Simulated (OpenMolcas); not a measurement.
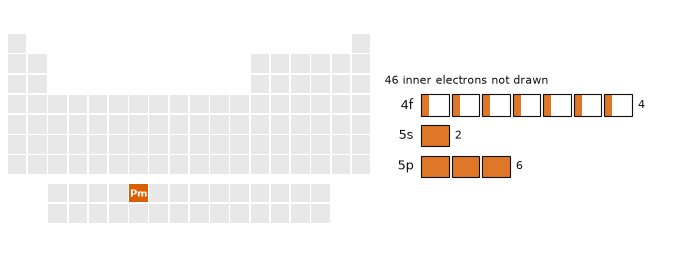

Left, the place of promethium in the periodic table; right, the outer shells of the leading configuration of the lowest level: a box for each of the 2l + 1 orbitals, shaded by the share of the shell that is filled, with the electron count at the right.

**Pm³⁺: multiconfigurational calculation (part 1 of 2)**

Pm³⁺, among 8 point charges of −1 e at 2.49 Å, hexagonal bipyramid (D6h), axial distortion 1.15, whose field is part of the energies. Computed at this level: state-averaged CASSCF, active space 4 electrons in the shell 4f, basis ANO-RCC-VTZP, DKH2 scalar Hamiltonian, spin-orbit coupling by RASSI with atomic mean-field integrals (OpenMolcas).

### The program's output (extracts)
```
--- SEWARD ---
Basis set label: PM.ANO-RCC...8S7P5D3F2G1H.

      Electronic valence basis set:
      ------------------
      Associated Effective Charge  61.000000 au
      Associated Actual Charge     61.000000 au
      Nuclear Model: Point charge

      Shell  nPrim  nBasis  Cartesian Spherical Contaminant
         s      25       8        X
         p      22       7        X
         d      15       5                 X
         f      11       3                 X
         g       4       2                 X
         h       2       1                 X
                  Relativistic Douglas-Kroll-Hess integrals:
                    - DKH order of Hamiltonian: 2
                    - DKH order of Properties : 0
                  Atomic mean-field integrals
--- RASSCF ---
Wave function specifications:
      -----------------------------

      Number of closed shell electrons          54
      Number of electrons in active shells       4
      Max number of holes in RAS1 space          0
      Max nr of electrons in RAS3 space          0
      Number of inactive orbitals               27
      Number of active orbitals                  7
      Number of secondary orbitals              70
      Spin quantum number                      2.0
      State symmetry                             1
Orbital specifications:
      -----------------------

      Symmetry species                           1   2
                                                ag  au
      Frozen orbitals                            0   0
      Inactive orbitals                         15  12
      Active orbitals                            0   7
      RAS1 orbitals                              0   0
      RAS2 orbitals                              0   7
      RAS3 orbitals                              0   0
      Secondary orbitals                        36  34
      Deleted orbitals                           0   0
      Number of basis functions                 51  53
      Number of CSFs                            35
      Number of root(s) required                35
      Iter CI   SX   CI       RASSCF       Energy    max ROT     max BLB   max BLB  Level Ln srch  Step   QN
          iter iter root      energy       change     param      element    value   shift minimum  type update
 Nr of preliminary CI iterations:   1
      Total energies have been shifted. Add               -10000.00 au
        1   1   13    0   -15.61863367    0.00E+00  -1.01E-01*  11  24 2 -2.96E-01*  0.12   0.00    SX    NO
        2   1   14    0   -15.73116432   -1.13E-01* -5.92E-02   11  20 1 -1.38E-01*  0.55   0.00    SX    NO
        3   1   13    0   -15.76029882   -2.91E-02* -2.63E-02   12  21 1  6.49E-02*  0.34   0.00    SX    NO
        4   1   13    0   -15.76577787   -5.48E-03*  1.67E-02   11  20 1 -3.54E-02*  0.45   0.00    SX    NO
        5   1   12    0   -15.76760507   -1.83E-03*  5.47E-03   12  21 1  1.94E-02*  0.39   0.65    QN   YES
        6   1    9    0   -15.76832596   -7.21E-04* -6.22E-04   11  21 2  6.95E-04*  0.41   1.02    QN   YES
        7   1    9    0   -15.76832689   -9.32E-07* -5.12E-04   11  21 2  2.07E-04*  0.41   1.02    QN   YES
        8   1    8    0   -15.76832701   -1.19E-07* -1.97E-04    9  18 1  1.18E-04*  0.41   0.68    QN   YES
        9   1    7    0   -15.76832706   -4.74E-08*  7.49E-06   11  15 2 -1.60E-05   0.41   1.03    QN   YES
       10   1    5    0   -15.76832706   -4.78E-10  -5.17E-06   11  15 2 -6.76E-06   0.41   1.53    QN   YES
      Convergence after 10 iterations
       11   1    5    0   -15.76832706   -8.55E-11  -5.17E-06   12  21 1  9.64E-07   0.41   1.53    QN   YES
      Natural orbitals and occupation numbers for root  1
      sym 2:   0.520045   0.500455   0.499811   0.998942   0.500455   0.499811   0.480482
      Natural orbitals and occupation numbers for root  2
      sym 2:   0.502624   0.500000   0.500000   1.000000   0.500000   0.500000   0.497376
      Natural orbitals and occupation numbers for root  3
      sym 2:   0.459794   0.459330   1.000000   0.001457   0.998543   0.540206   0.540671
::    RASSCF root number  1 Total energy: -10015.83849748
::    RASSCF root number  2 Total energy: -10015.83849432
::    RASSCF root number  3 Total energy: -10015.83817821
::    RASSCF root number  4 Total energy: -10015.83817821
::    RASSCF root number  5 Total energy: -10015.83779154
::    RASSCF root number  6 Total energy: -10015.83779154
::    RASSCF root number  7 Total energy: -10015.83741970
::    RASSCF root number  8 Total energy: -10015.83708293
::    RASSCF root number  9 Total energy: -10015.83670254
::    RASSCF root number 10 Total energy: -10015.83670254
::    RASSCF root number 11 Total energy: -10015.83633002
::    RASSCF root number 12 Total energy: -10015.83633002
::    RASSCF root number 13 Total energy: -10015.83619225
::    RASSCF root number 14 Total energy: -10015.76932671
::    RASSCF root number 15 Total energy: -10015.76932671
::    RASSCF root number 16 Total energy: -10015.76924365
::    RASSCF root number 17 Total energy: -10015.76908411
::    RASSCF root number 18 Total energy: -10015.76908411
::    RASSCF root number 19 Total energy: -10015.76842524
::    RASSCF root number 20 Total energy: -10015.76703218
::    RASSCF root number 21 Total energy: -10015.76682558
::    RASSCF root number 22 Total energy: -10015.72932613
::    RASSCF root number 23 Total energy: -10015.72928216
::    RASSCF root number 24 Total energy: -10015.72928215
::    RASSCF root number 25 Total energy: -10015.72903482
::    RASSCF root number 26 Total energy: -10015.72903482
::    RASSCF root number 27 Total energy: -10015.72834917
::    RASSCF root number 28 Total energy: -10015.72834917
::    RASSCF root number 29 Total energy: -10015.72806565
::    RASSCF root number 30 Total energy: -10015.72789477
--- RASSCF ---
Wave function specifications:
      -----------------------------

      Number of closed shell electrons          54
      Number of electrons in active shells       4
      Max number of holes in RAS1 space          0
      Max nr of electrons in RAS3 space          0
      Number of inactive orbitals               27
      Number of active orbitals                  7
      Number of secondary orbitals              70
      Spin quantum number                      1.0
      State symmetry                             1
Orbital specifications:
      -----------------------

      Symmetry species                           1   2
                                                ag  au
      Frozen orbitals                            0   0
      Inactive orbitals                         15  12
      Active orbitals                            0   7
      RAS1 orbitals                              0   0
      RAS2 orbitals                              0   7
      RAS3 orbitals                              0   0
      Secondary orbitals                        36  34
      Deleted orbitals                           0   0
      Number of basis functions                 51  53
      Number of CSFs                           210
      Number of root(s) required               162
      Iter CI   SX   CI       RASSCF       Energy    max ROT     max BLB   max BLB  Level Ln srch  Step   QN
          iter iter root      energy       change     param      element    value   shift minimum  type update
 Nr of preliminary CI iterations:   1
        1   1    0    0-10015.67451324    0.00E+00   0.00E+00   17  33 2 -6.93E-03*  0.00   0.00    SX    NO
      Natural orbitals and occupation numbers for root  1
      sym 2:   0.522473   0.587684   0.596873   0.569612   0.596873   0.587684   0.538801
      Natural orbitals and occupation numbers for root  2
      sym 2:   0.524430   0.584868   0.593293   0.559319   0.598433   0.598907   0.540749
      Natural orbitals and occupation numbers for root  3
      sym 2:   0.524486   0.584193   0.593354   0.599333   0.598394   0.559567   0.540673
::    RASSCF root number  1 Total energy: -10015.75547878
::    RASSCF root number  2 Total energy: -10015.75544502
::    RASSCF root number  3 Total energy: -10015.75544502
::    RASSCF root number  4 Total energy: -10015.75535075
::    RASSCF root number  5 Total energy: -10015.75535075
::    RASSCF root number  6 Total energy: -10015.75522296
::    RASSCF root number  7 Total energy: -10015.75520586
::    RASSCF root number  8 Total energy: -10015.75506030
::    RASSCF root number  9 Total energy: -10015.75506030
::    RASSCF root number 10 Total energy: -10015.75490861
::    RASSCF root number 11 Total energy: -10015.75490861
::    RASSCF root number 12 Total energy: -10015.75477096
::    RASSCF root number 13 Total energy: -10015.75477014
::    RASSCF root number 14 Total energy: -10015.75465513
::    RASSCF root number 15 Total energy: -10015.75465513
::    RASSCF root number 16 Total energy: -10015.73383984
::    RASSCF root number 17 Total energy: -10015.73383984
::    RASSCF root number 18 Total energy: -10015.73339982
::    RASSCF root number 19 Total energy: -10015.73339982
::    RASSCF root number 20 Total energy: -10015.73254660
::    RASSCF root number 21 Total energy: -10015.73249294
::    RASSCF root number 22 Total energy: -10015.73148917
::    RASSCF root number 23 Total energy: -10015.73148917
::    RASSCF root number 24 Total energy: -10015.73065527
::    RASSCF root number 25 Total energy: -10015.73065527
::    RASSCF root number 26 Total energy: -10015.73033584
::    RASSCF root number 27 Total energy: -10015.72480574
::    RASSCF root number 28 Total energy: -10015.72480574
::    RASSCF root number 29 Total energy: -10015.72413422
::    RASSCF root number 30 Total energy: -10015.72399965
--- RASSCF ---
Wave function specifications:
      -----------------------------

      Number of closed shell electrons          54
      Number of electrons in active shells       4
      Max number of holes in RAS1 space          0
      Max nr of electrons in RAS3 space          0
      Number of inactive orbitals               27
      Number of active orbitals                  7
      Number of secondary orbitals              70
      Spin quantum number                      0.0
      State symmetry                             1
Orbital specifications:
      -----------------------

      Symmetry species                           1   2
                                                ag  au
      Frozen orbitals                            0   0
      Inactive orbitals                         15  12
      Active orbitals                            0   7
      RAS1 orbitals                              0   0
      RAS2 orbitals                              0   7
      RAS3 orbitals                              0   0
      Secondary orbitals                        36  34
      Deleted orbitals                           0   0
      Number of basis functions                 51  53
      Number of CSFs                           196
      Number of root(s) required               162
      Iter CI   SX   CI       RASSCF       Energy    max ROT     max BLB   max BLB  Level Ln srch  Step   QN
          iter iter root      energy       change     param      element    value   shift minimum  type update
 Nr of preliminary CI iterations:   1
        1   1    0    0-10015.60496903    0.00E+00   0.00E+00   17  33 2 -1.19E-02*  0.00   0.00    SX    NO
      Natural orbitals and occupation numbers for root  1
      sym 2:   0.435178   0.697696   0.418416   0.956252   0.418416   0.697696   0.376347
      Natural orbitals and occupation numbers for root  2
      sym 2:   0.353912   0.655211   0.219676   0.893742   0.728245   0.645027   0.504188
      Natural orbitals and occupation numbers for root  3
      sym 2:   0.421783   0.673894   0.742532   0.628375   0.213826   0.891710   0.427880
::    RASSCF root number  1 Total energy: -10015.70644461
::    RASSCF root number  2 Total energy: -10015.70636106
::    RASSCF root number  3 Total energy: -10015.70636106
::    RASSCF root number  4 Total energy: -10015.70612451
::    RASSCF root number  5 Total energy: -10015.70612451
::    RASSCF root number  6 Total energy: -10015.70586107
::    RASSCF root number  7 Total energy: -10015.70557884
::    RASSCF root number  8 Total energy: -10015.70520956
::    RASSCF root number  9 Total energy: -10015.70520956
::    RASSCF root number 10 Total energy: -10015.70464400
::    RASSCF root number 11 Total energy: -10015.70464400
::    RASSCF root number 12 Total energy: -10015.70397126
::    RASSCF root number 13 Total energy: -10015.70396659
::    RASSCF root number 14 Total energy: -10015.70311679
::    RASSCF root number 15 Total energy: -10015.70311679
::    RASSCF root number 16 Total energy: -10015.70192270
::    RASSCF root number 17 Total energy: -10015.70192270
::    RASSCF root number 18 Total energy: -10015.69047389
::    RASSCF root number 19 Total energy: -10015.69047389
::    RASSCF root number 20 Total energy: -10015.68938262
::    RASSCF root number 21 Total energy: -10015.68938262
::    RASSCF root number 22 Total energy: -10015.68934705
::    RASSCF root number 23 Total energy: -10015.67994742
::    RASSCF root number 24 Total energy: -10015.67994742
::    RASSCF root number 25 Total energy: -10015.67959363
::    RASSCF root number 26 Total energy: -10015.67947938
::    RASSCF root number 27 Total energy: -10015.67795251
::    RASSCF root number 28 Total energy: -10015.67795251
::    RASSCF root number 29 Total energy: -10015.67659891
::    RASSCF root number 30 Total energy: -10015.67659891
```

(Continued in part 2.) Outcome of the run: converged.

Cost: the OpenMolcas run behind this took 74 s (wall time) on one thread (processor not recorded).
